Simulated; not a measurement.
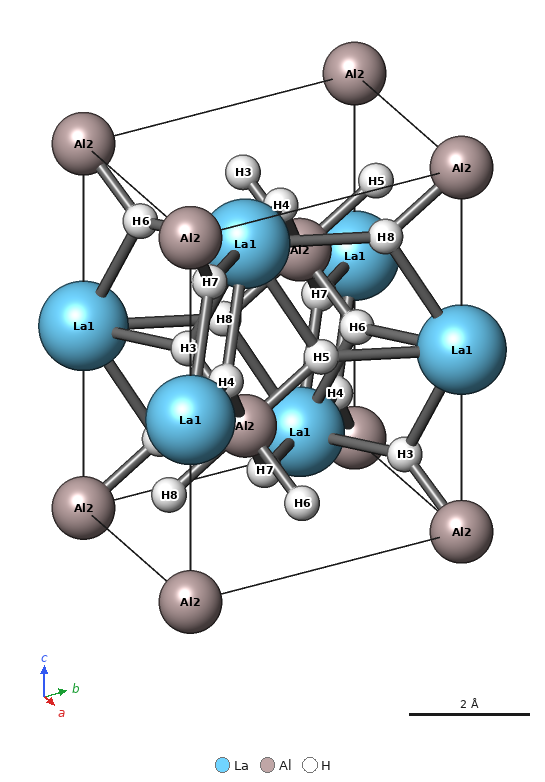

The structure (ball-and-stick view of the cell 3 times as large as that of the calculation, set on its symmetry axes, seen slightly off an axis; atoms are numbered from 1 in the order of the input). An atom can appear more than once, as a periodic image.

## Run report: LaAlH6, single-point calculation

System: LaAlH6 (R-3m, 8 atoms in the cell).
Method: DFT r2SCAN, scalar-relativistic, plane waves, PAW, no spin polarisation.

The structure derives from a Materials Project entry. Figures and captions count atoms from 1; the log counts them from 0 in places.

### Input file
```yaml
crystal:
  lattice:
    - [3.2580004586, 1.8810074418, 2.0971302882]
    - [-3.2580004586, 1.8810074418, 2.0971302882]
    - [0.0, -3.7620148836, 2.0971302882]
  atoms:
    - { symbol: La, position: [0.5, 0.5, 0.5] }
    - { symbol: Al, position: [0.0, 0.0, 0.0] }
    - { symbol: H, position: [0.93995012, 0.29182287, 0.29182287] }
    - { symbol: H, position: [0.29182287, 0.93995012, 0.29182287] }
    - { symbol: H, position: [0.29182287, 0.29182287, 0.93995012] }
    - { symbol: H, position: [0.06004988, 0.70817713, 0.70817713] }
    - { symbol: H, position: [0.70817713, 0.06004988, 0.70817713] }
    - { symbol: H, position: [0.70817713, 0.70817713, 0.06004988] }
basis:
  ecutwfc: 500
  fft_grid_basis: typed
kpoints:
  mp_grid: { grid: [9, 9, 9] }
hamiltonian:
  xc: r2scan
  pseudopotentials: { kind: paw }
scf:
  occupations: { method: gaussian, width: 0.05 }
output:
  forces: true
  stress: true
  eigenvalues: true
  bader: true
  write_density: true
  volumetric_format: npy
  elf: true
```

Run on 2 threads of Arm Neoverse N1, 98 GiB of memory available, shared host.

Launched with:
```bash
dft run input.yaml --threads 2 --pin off --max-ram 4096MiB --backend cpu --events-out ev --progress --plain --runs-dir out
```

### The program's output
```
Engine: dft, aarch64-unknown-linux-gnu
Pseudopotentials: kind: paw
Pseudopotential: La, paw, valence charge 11, recommended cutoff 500 eV (meta_gga), La.paw
Pseudopotential: Al, paw, valence charge 3, recommended cutoff 500 eV (meta_gga), Al.paw
Pseudopotential: H, paw, valence charge 1, recommended cutoff 500 eV (meta_gga), H.paw
Functional definition: r2SCAN
  parameter k0 = 0.174
  parameter k1 = 0.065
  parameter a1 = 4.9479
  exchange = r2scan_x(k0 = k0, k1 = k1, a1 = a1)
  correlation = r2scan_c
Crystal: 8 atoms, lattice volume = 77.111 Å³
Basis set: ecut = 500 eV, 1969 PW (Γ), exchange–correlation on 128×128×128 points (64 copies of the dense FFT grid, shifted against one another)
Bands: 18, of which v1, the nominal top of the filled ones, is band 10 counted from 1 (9 counted from 0)
Symmetry: 12 space group operations
Space group: R-3m (ITA 166), of the structure as read, at distance tolerance 4.3e-5 Å
k-points: 85 of 729
Non-local potential: La, projectors of the file, l = 0: 3, l = 1: 2, l = 2: 2, l = 3: 3
Non-local potential: Al, projectors of the file, l = 0: 2, l = 1: 2, l = 2: 1
Non-local potential: H, projectors of the file, l = 0: 2, l = 1: 1
PAW form: soft (Blöchl's): semilocal exchange-correlation on the pseudo side does not see the compensation charge
PAW frozen core: La, regenerated for the run's functional (the file was generated under x = pbe(κ = 0.804, μ = 0.2195149727645171), c = pbe(β = 0.06672455060314922))
PAW frozen core: Al, regenerated for the run's functional (the file was generated under x = pbe(κ = 0.804, μ = 0.2195149727645171), c = pbe(β = 0.06672455060314922))
PAW one-centre angular grid: La, 974 points (default); XC on 160 Gauss nodes
PAW one-centre angular grid: Al, 302 points (default); XC on 160 Gauss nodes
PAW one-centre angular grid: H, 302 points (default); XC on 160 Gauss nodes
Initial density: superposition of atomic densities (neutral atoms: chi_scale 0, normalization atom), corrected by the library's trained network
Initial wavefunctions: pseudopotential atomic-orbital guess
Functional: x = r2scan, c = r2scan; τ floored in thin density (d = 2e-4 eV/Å³)
SCF iter   1: F=—  HF=-6904.141223 eV  |F-HF|=—  |Δ(HF+E_count)|=         —  Δρ=9.13e-3  dr2=8.34e-2  dr2_τ=2.82e-2  ethr=1.77e-3  ⟨swp⟩=6.0  Hψ=7993  notcnv=0
preconditioner: auto → none  [insulator: Δε(μ)=2.941 eV  Ē_g=11.678 eV  σ=0.050 eV  W_gap=1.00  n_scr=12 (ndim 8)  ℏωp=17.9 eV  f_vac=0.000  D(μ)=0.00/eV (n_scr^D=0)  ε∞_Penn≈3.4]
SCF iter   2: F=—  HF=-6904.185142 eV  |F-HF|=—  |Δ(HF+E_count)|=   4.39e-2  Δρ=3.14e-3  dr2=7.68e-3  dr2_τ=1.06e-3  ethr=4.17e-4  ⟨swp⟩=3.0  Hψ=4150  notcnv=0  defer=93
SCF iter   3: F=—  HF=-6904.185265 eV  |F-HF|=—  |Δ(HF+E_count)|=   1.23e-4  Δρ=1.45e-3  dr2=1.12e-3  dr2_τ=3.40e-5  ethr=3.84e-5  ⟨swp⟩=2.0  Hψ=2318  notcnv=0  defer=93
SCF iter   4: F=—  HF=-6904.185772 eV  |F-HF|=—  |Δ(HF+E_count)|=   5.07e-4  Δρ=2.95e-4  dr2=3.92e-5  dr2_τ=3.81e-6  ethr=5.61e-6  ⟨swp⟩=2.9  Hψ=2822  notcnv=0  defer=93
SCF iter   5: F=—  HF=-6904.185810 eV  |F-HF|=—  |Δ(HF+E_count)|=   3.83e-5  Δρ=8.50e-5  dr2=3.01e-6  dr2_τ=2.17e-7  ethr=1.96e-7  ⟨swp⟩=2.7  Hψ=2376  notcnv=0  defer=93
SCF iter   6: F=-6904.185815 eV  HF=-6904.185815 eV  |F-HF|=5.43e-9  |Δ(HF+E_count)|=   4.94e-6  Δρ=1.00e-5  dr2=4.95e-8  dr2_τ=2.71e-9  ethr=5.00e-10  ⟨swp⟩=8.6  Hψ=8574  notcnv=0
SCF 1 converged in 6 iterations: F = -6904.185815 eV  dr2 = 4.95e-8
  greatest PAW one-centre occupation: 0.966 electrons in one spin orbital (limit 2), on the La atom at site 0 (counted from 0), in its partial waves of l = 0
SCF converged after 6 iterations
Free energy (F): -6904.185815 eV
Harris-Foulkes:  -6904.185815 eV  (|F-HF|=5.43e-9)
Internal energy: -6904.185815 eV  (E = F + TS)
E sigma→0 (E₀):  -6904.185815 eV
Fermi energy:    6.558920 eV
--- Per-component energies (eV) ---
  E_band       = -89.880615
  E_kinetic    = 300.984409
  E_local      = -462.752799  (includes V_loc(G=0)·N_el)
  E_nonlocal   = 112.604369
  E_hartree    = 144.091043
  E_xc         = -225.901971
  E_vxc        = -269.986800  (∫ρ·V_xc dr)
  E_paw        = -5914.575788  (= ΣΔE_a)
  E_vpaw       = -71.290038  (= ΣTr[D̂ρ^β])
  E_aug_tail   = -0.002727  (compensation charges beyond the density's cutoff)
  E_vtau       = 12.382224  (kinetic-family band-sum trace: ∫τ·v_τ [+ j·A + Jᵃ·Aᵃ] dr)
  E_ewald      = -858.640754
  E_core_change = 0.008404  (= ΣΔE_core)
  E_smearing   = -0.000000  (= −TS)
  E_closure    = 0.000000  (closes the sum)
  Σ components = -6904.185815   (vs F -6904.185815, Δ=0.00e0)
--- Forces (eV/Å), atoms counted from 1 ---
  atom   1  La     0.00000000     0.00000000     0.00000000
  atom   2  Al     0.00000000     0.00000000    -0.00000000
  atom   3  H     -0.01647746    -0.00951327    -0.00482422
  atom   4  H      0.01647746    -0.00951327    -0.00482422
  atom   5  H      0.00000000     0.01902654    -0.00482422
  atom   6  H      0.01647746     0.00951327     0.00482422
  atom   7  H     -0.01647746     0.00951327     0.00482422
  atom   8  H     -0.00000000    -0.01902654     0.00482422
  max |Σ_I F_I| component: 3.47e-18 eV/Å
--- Stress (GPa, compression-positive) ---
        0.219762      -0.000000      -0.000000
       -0.000000       0.219762       0.000000
       -0.000000       0.000000       0.278370
  P = ⅓ Tr σ = 0.2393 GPa (2.393 kbar)
--- Band table (eV; the first three rows and the last of 85) ---
  k-point 0: bands = ["-26.9391", "-10.3234", "-10.0845", "-10.0845", "-2.7530", "2.8661", "2.8661", "3.3092", "3.3092", "3.3922", "8.0689", "9.2158", "9.2795", "9.3643", "9.3643", "9.4771", "9.4771", "9.6683"]
  k-point 1: bands = ["-26.9370", "-10.3382", "-10.1151", "-10.0824", "-2.6155", "2.4994", "2.6895", "3.2160", "3.5573", "3.6095", "8.2880", "9.1037", "9.2529", "9.3504", "9.3564", "9.4870", "9.4964", "9.6675"]
  k-point 2: bands = ["-26.9318", "-10.4028", "-10.1613", "-10.0770", "-2.2295", "1.7958", "2.4602", "2.8884", "3.9838", "4.0937", "8.7168", "8.9302", "9.2387", "9.3172", "9.3212", "9.4764", "9.5051", "9.6781"]
  k-point 84: bands = ["-26.8902", "-10.4538", "-10.4141", "-10.4121", "-0.1143", "0.9148", "1.8494", "1.9518", "3.6591", "3.6929", "8.8008", "9.3282", "9.3305", "9.4222", "9.4240", "9.4762", "9.5016", "10.7103"]
--- Bader charges: 8 sites ---
  site symbol  charge [e]  shift [e]
     0     La      1.9122     0.0000
     1     Al      2.3593     0.0009
     2      H     -0.7119     0.0001
     3      H     -0.7119     0.0001
     4      H     -0.7119     0.0001
     5      H     -0.7119     0.0001
     6      H     -0.7119     0.0001
     7      H     -0.7119     0.0001
  estimated error of the sums over rays = 3.8e-4 e
```

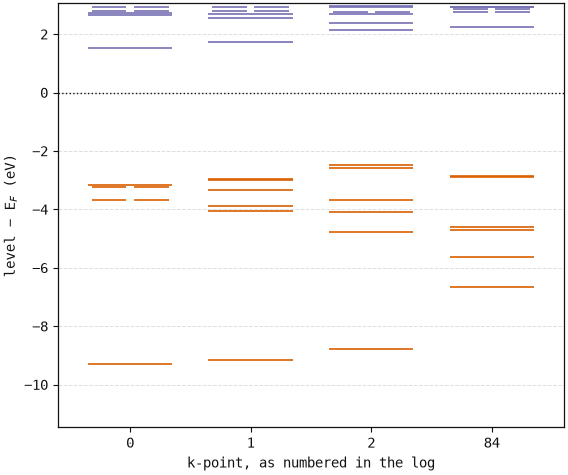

Kohn–Sham levels near the Fermi level (dotted) at the few k-points that the log prints; levels within 0.02 eV of each other stand side by side. Among these points the highest filled and lowest empty levels are 3.98 eV apart; the gap on the full mesh, 3.02 eV, has an edge at a point that isn't printed.

### Results in brief

| quantity | value |
| --- | --- |
| outcome | converged |
| space group (tolerance 0.01 Å) | R-3m (166) |
| electrons treated | 20 |
| free energy | −6904.1858 eV |
| Fermi energy | 6.559 eV |
| gap on the k-point mesh | 3.02 eV |
| pressure | 0.24 GPa |
| largest force (length of the vector) | 0.020 eV/Å |
| wall time | 50 s (CPU time 98 s) |
| peak memory | 0.57 GiB |
